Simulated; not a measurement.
**H₃S+ (triplet): one geometry, many settings at distance S1–H3 = 1.228 Å**

What do other methods and options give for H₃S+ (triplet) at this geometry, and how long do they take?

The runs use an electronic-structure code, Gaussian basis; the settings change from run to run.

23 further runs of the same task are left out: 1 for a mislabelled method, 16 that didn't finish, 6 set aside as unsound or not needed.

## 1. The system

The geometry derives from a PBE0/def2-TZVP stationary point (not a proven minimum). One bond is set to the value named and the two fragments are kept rigid.

4 atoms, charge 1, spin multiplicity 3.

Atoms are counted from 1 here; the program's logs count them from 0.

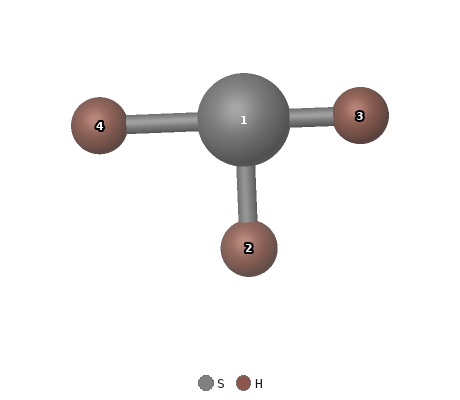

The geometry (sulfur grey, hydrogen brown); atoms are numbered from 1 in the order of the file.

## 2. BCCD(T)/cc-pVDZ

Contents of in.yaml:

```yaml
crystal:
  periodic: [false, false, false]
  atoms:
    - {symbol: S, position_ang: [0.000000, -0.039093, 0.008391]}
    - {symbol: H, position_ang: [0.000000, 1.318387, 0.008391]}
    - {symbol: H, position_ang: [0.000000, -0.037550, 1.236391]}
    - {symbol: H, position_ang: [0.000000, -0.037182, -1.511736]}
basis:
  gaussian: {orbitals: cc-pVDZ}
total_charge: 1
magnetization: {spin_polarized: false, initial_magnetization: 2}
hamiltonian: {xc: {name: B3LYP}, pseudopotentials: {relativity: none}}
correlation: {method: bccd_t, electrons: valence}
```

Run with:

```sh
$ dft run in.yaml --threads 1 --pin off --events-out ev --progress --plain --max-ram 2393MiB
```

Standard output:

```text
Functional definition: B3LYP
  name "B3LYP"
  cite "Stephens, Devlin, Chabalowski & Frisch, J. Phys. Chem. 98, 11623 (1994) doi:10.1021/j100096a001"
  cite "Becke, Phys. Rev. A 38, 3098 (1988) doi:10.1103/PhysRevA.38.3098"
  cite "Lee, Yang & Parr, Phys. Rev. B 37, 785 (1988) doi:10.1103/PhysRevB.37.785"
  cite "Vosko, Wilk & Nusair, Can. J. Phys. 58, 1200 (1980) doi:10.1139/p80-159"
  parameter a0 = 0.2
  parameter ax = 0.72
  parameter ac = 0.81
  exchange = (1 - a0 - ax)*slater_x + ax*b88_x + a0*exact_x
  correlation = (1 - ac)*vwn_rpa_c + ac*lyp_c
324 factors; integrals over basis functions are off by at most 1.7e-3 eV
mean field evaluation 1: about -10869.7913 eV, gradient 1.5e1 eV
mean field evaluation 2: about -10869.9017 eV, gradient 1.5e1 eV
mean field evaluation 4: about -10870.6465 eV, gradient 1.2e0 eV
mean field evaluation 8: about -10870.6550 eV, gradient 2.7e-2 eV
mean field evaluation 16: about -10870.6550 eV, gradient 7.4e-6 eV
mean field -10870.65498493 eV, -399.4892023015 hartree, gradient 7.4e-6 eV, S^2 2.000000; 0 other end points of the search recorded, 0 dependent functions left out
5 core orbitals not correlated: weight in the atoms' cores, before any rotation towards them, 1.000 or more for the frozen orbitals, at most 0.000 for the correlated occupied ones
reference -10851.36058220 eV, -398.7801460796 hartree; 5, 3 occupied and 23, 25 virtual orbitals, 324 factors
second order -3.59730205 eV of doubles, -0.24124671 eV of singles
cycle   1  -4.32928936 eV  change   -4.9e-1 eV  update   4.4e-2
cycle   2  -4.47106109 eV  change   -1.4e-1 eV  update   1.5e-2
cycle   3  -4.48165013 eV  change   -1.1e-2 eV  update   4.1e-3
cycle   4  -4.48152716 eV  change    1.2e-4 eV  update   1.5e-3
cycle   5  -4.48128554 eV  change    2.4e-4 eV  update   5.7e-4
cycle   6  -4.48131400 eV  change   -2.8e-5 eV  update   1.7e-4
cycle   7  -4.48132978 eV  change   -1.6e-5 eV  update   6.6e-5
cycle   8  -4.48132058 eV  change    9.2e-6 eV  update   2.5e-5
cycle   9  -4.48131820 eV  change    2.4e-6 eV  update   7.6e-6
perturbative correction -0.08789506 eV, -0.0032300840 hartree
Total energy: -10855.92979547 eV, -398.9480615701 hartree
```

It took 6 s on 1 thread of AMD EPYC, shared host.

From the report: correlation -4.5692 eV; largest double amplitude 0.04.

## 3. HF/6-31G*

in.yaml, as its differences from that of step 2:

```diff
@@ -8,6 +8,6 @@
 basis:
-  gaussian: {orbitals: cc-pVDZ}
+  gaussian: {orbitals: "6-31G*"}
 total_charge: 1
 magnetization: {spin_polarized: false, initial_magnetization: 2}
-hamiltonian: {xc: {name: B3LYP}, pseudopotentials: {relativity: none}}
-correlation: {method: bccd_t, electrons: valence}
+hamiltonian: {xc: hf}
+output: {forces: true, orbitals: {seedname: orbitals}}
```

Launched as before.

Standard output:

```text
Functional definition: HF
  name "HF"
  cite "Fock, Z. Phys. 61, 126 (1930) doi:10.1007/BF01340294"
  parent pbe
  exchange = exact_x
  correlation = 0
262 factors; integrals over basis functions are off by at most 9.6e-4 eV
mean field evaluation 1: about -10850.1721 eV, gradient 9.4e0 eV
mean field evaluation 2: about -10850.2191 eV, gradient 9.4e0 eV
mean field evaluation 4: about -10850.7150 eV, gradient 8.1e-1 eV
mean field evaluation 8: about -10850.7266 eV, gradient 1.6e-1 eV
mean field -10850.72748851 eV, -398.7568803156 hartree, gradient 2.5e-5 eV, S^2 2.000000; 0 other end points of the search recorded, 0 dependent functions left out
the calculation of the forces begins
reference -10850.72748851 eV, -398.7568803156 hartree; 10, 8 occupied and 15, 17 virtual orbitals, 262 factors
Total energy: -10850.72748851 eV, -398.7568803156 hartree
Atom 0 at     0.000000    -0.039093     0.008391 Å, force     0.000000     1.133469    -3.332823 eV/Å
Atom 1 at     0.000000     1.318387     0.008391 Å, force    -0.000000    -0.737237    -0.295095 eV/Å
Atom 2 at     0.000000    -0.037550     1.236391 Å, force    -0.000000    -0.363151     5.455037 eV/Å
Atom 3 at     0.000000    -0.037182    -1.511736 Å, force     0.000000    -0.033082    -1.827118 eV/Å
Dipole moment:     0.000000     0.231281     0.140658 e Å
```

Wall time 1.4 s (1 thread of AMD EPYC, shared host).

## 4. BCCD(T) on ROHF/cc-pVDZ

in.yaml, as its differences from that of step 3:

```diff
@@ -8,6 +8,6 @@
 basis:
-  gaussian: {orbitals: "6-31G*"}
+  gaussian: {orbitals: cc-pVDZ}
 total_charge: 1
 magnetization: {spin_polarized: false, initial_magnetization: 2}
-hamiltonian: {xc: hf}
-output: {forces: true, orbitals: {seedname: orbitals}}
+correlation: {method: bccd_t, electrons: valence}
+output: {forces: true}
```

Launched as before.

Standard output:

```text
Functional definition: HF
  name "HF"
  cite "Fock, Z. Phys. 61, 126 (1930) doi:10.1007/BF01340294"
  parent pbe
  exchange = exact_x
  correlation = 0
324 factors; integrals over basis functions are off by at most 1.7e-3 eV
mean field evaluation 1: about -10850.9686 eV, gradient 9.2e0 eV
mean field evaluation 2: about -10851.0027 eV, gradient 9.2e0 eV
mean field evaluation 4: about -10851.5130 eV, gradient 8.3e-1 eV
mean field evaluation 8: about -10851.5242 eV, gradient 1.3e-3 eV
mean field evaluation 16: about -10851.5214 eV, gradient 2.9e-1 eV
mean field -10851.52418220 eV, -398.7861582685 hartree, gradient 8.0e-6 eV, S^2 2.000000; 0 other end points of the search recorded, 0 dependent functions left out
5 core orbitals not correlated: weight in the atoms' cores, before any rotation towards them, 1.000 or more for the frozen orbitals, at most 0.000 for the correlated occupied ones
reference -10851.52418220 eV, -398.7861582685 hartree; 5, 3 occupied and 23, 25 virtual orbitals, 324 factors
second order -3.50053651 eV of doubles, -0.15663843 eV of singles
cycle   1  -4.20140093 eV  change   -5.4e-1 eV  update   4.8e-2
cycle   2  -4.36219853 eV  change   -1.6e-1 eV  update   1.8e-2
cycle   3  -4.37006131 eV  change   -7.9e-3 eV  update   6.1e-3
cycle   4  -4.36925490 eV  change    8.1e-4 eV  update   2.4e-3
cycle   5  -4.36872285 eV  change    5.3e-4 eV  update   9.6e-4
cycle   6  -4.36879135 eV  change   -6.8e-5 eV  update   2.9e-4
cycle   7  -4.36888642 eV  change   -9.5e-5 eV  update   1.0e-4
cycle   8  -4.36888385 eV  change    2.6e-6 eV  update   4.3e-5
cycle   9  -4.36888340 eV  change    4.6e-7 eV  update   1.7e-5
cycle  10  -4.36888843 eV  change   -5.0e-6 eV  update   5.7e-6
cycle  11  -4.36888855 eV  change   -1.2e-7 eV  update   1.8e-6
perturbative correction -0.08786202 eV, -0.0032288697 hartree
the calculation of the forces begins
Total energy: -10855.98093277 eV, -398.9499408312 hartree
Atom 0 at     0.000000    -0.039093     0.008391 Å, force    -0.000000    -0.220842    -4.858955 eV/Å
Atom 1 at     0.000000     1.318387     0.008391 Å, force    -0.000000     0.276232    -0.183003 eV/Å
Atom 2 at     0.000000    -0.037550     1.236391 Å, force     0.000000    -0.118451     6.878796 eV/Å
Atom 3 at     0.000000    -0.037182    -1.511736 Å, force     0.000000     0.063060    -1.836839 eV/Å
Dipole moment:     0.000000     0.210749     0.109025 e Å
```

It took 8 s on 1 thread of AMD EPYC, shared host.

From the report: correlation -4.4568 eV; largest double amplitude 0.04.

## 5. CCSD(T) on ROHF/def2-mTZVP

in.yaml, as its differences from that of step 4:

```diff
@@ -8,6 +8,6 @@
 basis:
-  gaussian: {orbitals: cc-pVDZ}
+  gaussian: {orbitals: def2-mTZVP}
 total_charge: 1
 magnetization: {spin_polarized: false, initial_magnetization: 2}
-correlation: {method: bccd_t, electrons: valence}
-output: {forces: true}
+correlation: {method: ccsd_t, electrons: valence}
+accuracy: high
```

Same command.

Standard output:

```text
Functional definition: HF
  name "HF"
  cite "Fock, Z. Phys. 61, 126 (1930) doi:10.1007/BF01340294"
  parent pbe
  exchange = exact_x
  correlation = 0
553 factors; integrals over basis functions are off by at most 3.7e-9 eV
mean field evaluation 1: about -10850.8666 eV, gradient 9.9e0 eV
mean field evaluation 2: about -10850.8698 eV, gradient 9.9e0 eV
mean field evaluation 4: about -10851.4433 eV, gradient 9.5e-1 eV
mean field evaluation 8: about -10851.4575 eV, gradient 1.7e-3 eV
mean field evaluation 16: about -10851.4400 eV, gradient 9.5e-1 eV
mean field -10851.45747911 eV, -398.7837069753 hartree, gradient 7.4e-8 eV, S^2 2.000000; 0 other end points of the search recorded, 0 dependent functions left out
5 core orbitals not correlated: weight in the atoms' cores, before any rotation towards them, 1.000 or more for the frozen orbitals, at most 0.000 for the correlated occupied ones
reference -10851.45747911 eV, -398.7837069753 hartree; 5, 3 occupied and 21, 23 virtual orbitals, 553 factors
second order -3.03962450 eV of doubles, -0.15810045 eV of singles
cycle   1  -3.68544982 eV  change   -4.8e-1 eV  update   5.0e-2
cycle   2  -3.86782069 eV  change   -1.8e-1 eV  update   1.9e-2
cycle   3  -3.87981714 eV  change   -1.2e-2 eV  update   5.7e-3
cycle   4  -3.88042437 eV  change   -6.1e-4 eV  update   2.0e-3
cycle   5  -3.88036818 eV  change    5.6e-5 eV  update   7.1e-4
cycle   6  -3.88045541 eV  change   -8.7e-5 eV  update   2.0e-4
cycle   7  -3.88051314 eV  change   -5.8e-5 eV  update   6.5e-5
cycle   8  -3.88051606 eV  change   -2.9e-6 eV  update   2.3e-5
cycle   9  -3.88051380 eV  change    2.3e-6 eV  update   8.8e-6
cycle  10  -3.88051575 eV  change   -1.9e-6 eV  update   3.2e-6
cycle  11  -3.88051582 eV  change   -7.1e-8 eV  update   1.1e-6
cycle  12  -3.88051586 eV  change   -3.8e-8 eV  update   3.1e-7
cycle  13  -3.88051586 eV  change  -6.4e-10 eV  update   1.2e-7
cycle  14  -3.88051594 eV  change   -8.4e-8 eV  update   5.0e-8
cycle  15  -3.88051595 eV  change   -7.5e-9 eV  update   2.6e-8
cycle  16  -3.88051595 eV  change    1.9e-9 eV  update   1.5e-8
cycle  17  -3.88051586 eV  change    8.1e-8 eV  update   6.0e-8
cycle  18  -3.88051584 eV  change    2.1e-8 eV  update   2.0e-8
cycle  19  -3.88051584 eV  change    7.4e-9 eV  update   5.5e-9
cycle  20  -3.88051584 eV  change    1.0e-9 eV  update   1.6e-9
cycle  21  -3.88051584 eV  change   7.4e-11 eV  update  4.3e-10
perturbative correction -0.07575735 eV, -0.0027840314 hartree
Total energy: -10855.41375230 eV, -398.9290973333 hartree
```

Run time: 4 s. Hardware: 1 thread of AMD EPYC, shared host.

From the report: correlation -3.9563 eV; T1 0.022; largest double amplitude 0.04.

## 6. CCSD(T)/aug-cc-pVDZ

in.yaml, as its differences from that of step 5:

```diff
@@ -8,6 +8,6 @@
 basis:
-  gaussian: {orbitals: def2-mTZVP}
+  gaussian: {orbitals: aug-cc-pVDZ}
 total_charge: 1
-magnetization: {spin_polarized: false, initial_magnetization: 2}
-correlation: {method: ccsd_t, electrons: valence}
-accuracy: high
+magnetization: {spin_polarized: true, initial_magnetization: 2}
+hamiltonian: {xc: {name: PBE0}}
+correlation: {method: ccsd_t, electrons: outside_noble_gas}
```

Launched as before.

Standard output:

```text
Functional definition: PBE0
  name "PBE0"
  cite "Adamo & Barone, J. Chem. Phys. 110, 6158 (1999) doi:10.1063/1.478522"
  cite "Perdew, Burke & Ernzerhof, Phys. Rev. Lett. 77, 3865 (1996) doi:10.1103/PhysRevLett.77.3865"
  parent pbe
  parameter a = 0.25
  parameter kappa = 0.804
  parameter beta = 0.06672455060314922
  exchange = (1 - a)*pbe_x(kappa = kappa, mu = beta*pi^2/3) + a*exact_x
  correlation = pbe_c(beta = beta)
533 factors; integrals over basis functions are off by at most 1.2e-3 eV
mean field evaluation 1: about -10865.5161 eV, gradient 1.2e1 eV
mean field evaluation 2: about -10865.5664 eV, gradient 1.2e1 eV
mean field evaluation 4: about -10866.4489 eV, gradient 8.5e-1 eV
mean field evaluation 8: about -10866.4574 eV, gradient 1.5e-2 eV
mean field evaluation 16: about -10866.4574 eV, gradient 7.1e-6 eV
mean field -10866.45741374 eV, -399.3349444057 hartree, gradient 7.1e-6 eV, S^2 2.008561; 0 other end points of the search recorded, 0 dependent functions left out
5 core orbitals not correlated: weight in the atoms' cores, before any rotation towards them, 1.000 or more for the frozen orbitals, at most 0.000 for the correlated occupied ones
reference -10851.71120940 eV, -398.7930313915 hartree; 5, 3 occupied and 44, 46 virtual orbitals, 533 factors
second order -3.63465088 eV of doubles, -0.10565170 eV of singles
cycle   1  -4.22357683 eV  change   -4.8e-1 eV  update   4.5e-2
cycle   2  -4.38064471 eV  change   -1.6e-1 eV  update   1.6e-2
cycle   3  -4.39107266 eV  change   -1.0e-2 eV  update   4.6e-3
cycle   4  -4.39147211 eV  change   -4.0e-4 eV  update   1.6e-3
cycle   5  -4.39138531 eV  change    8.7e-5 eV  update   6.1e-4
cycle   6  -4.39144766 eV  change   -6.2e-5 eV  update   2.0e-4
cycle   7  -4.39149800 eV  change   -5.0e-5 eV  update   7.0e-5
cycle   8  -4.39149627 eV  change    1.7e-6 eV  update   2.3e-5
cycle   9  -4.39149453 eV  change    1.7e-6 eV  update   7.3e-6
perturbative correction -0.10607665 eV, -0.0038982449 hartree
Total energy: -10856.20878058 eV, -398.9583140837 hartree
```

Wall time 8.6 s (1 thread of AMD EPYC, shared host).

From the report: ⟨S²⟩ of the determinant 2.009 (pure triplet: 2.00); correlation -4.4976 eV; T1 0.010; largest double amplitude 0.04. The orbitals are Kohn-Sham ones, so correlation energy and T1 don't compare with those on Hartree-Fock orbitals.

(Continued in part 2 of 2.)
